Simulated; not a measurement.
# Constant-energy maps of monolayer 1H-WTe₂

A single sheet of 1H-WTe₂, cut from the crystal (space group P6₃/mmc), with relaxed atoms (a = 3.452 Å in the plane). Each panel shows, at one energy, how strongly the states near the upper side of the sheet fill the zone, whose edge is drawn. Computed with PBEsol (a plane-wave cutoff of 420 eV and 12 × 12 × 1 k-points). Energies count from the highest filled state on the mesh of k-points.

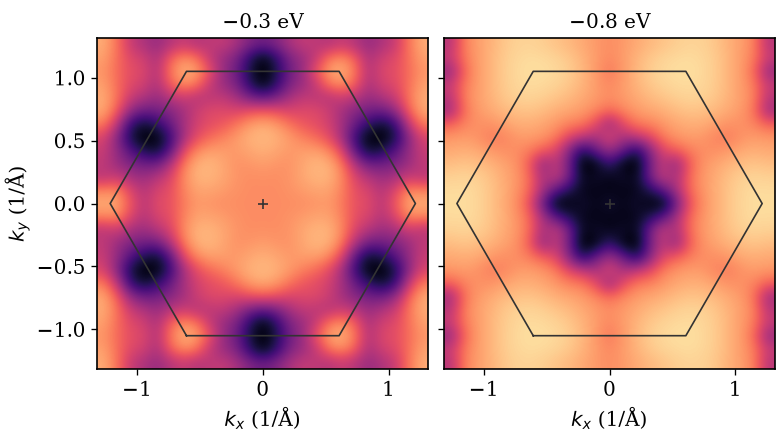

The weight is largest at the middle of an edge of the zone for −0.3 eV and around Γ for −0.8 eV.

The maps come from a grid 0.11 1/Å apart, with levels 300 meV wide and colours smoothed between the points, so contours are blurred, and faint weight can be the tail of states at nearby energies. Dark means much weight, and each panel has its own colour scale. The stable form of such sheets is the distorted 1T′ one, which has next to no gap. Spin–orbit coupling is left out; with W and Te it would split and shift some states.

Wall times of the underlying runs (PBEsol, Te2W, 3 atoms, k-mesh 12×12×1, cutoff 420 eV), all on 2 threads of AMD EPYC 7571, shared host:

| run | wall time |
| --- | --- |
| SCF, states at listed k-points, fields at the nuclei and DOS | 41 s |
| SCF and states at listed k-points | 98 s |
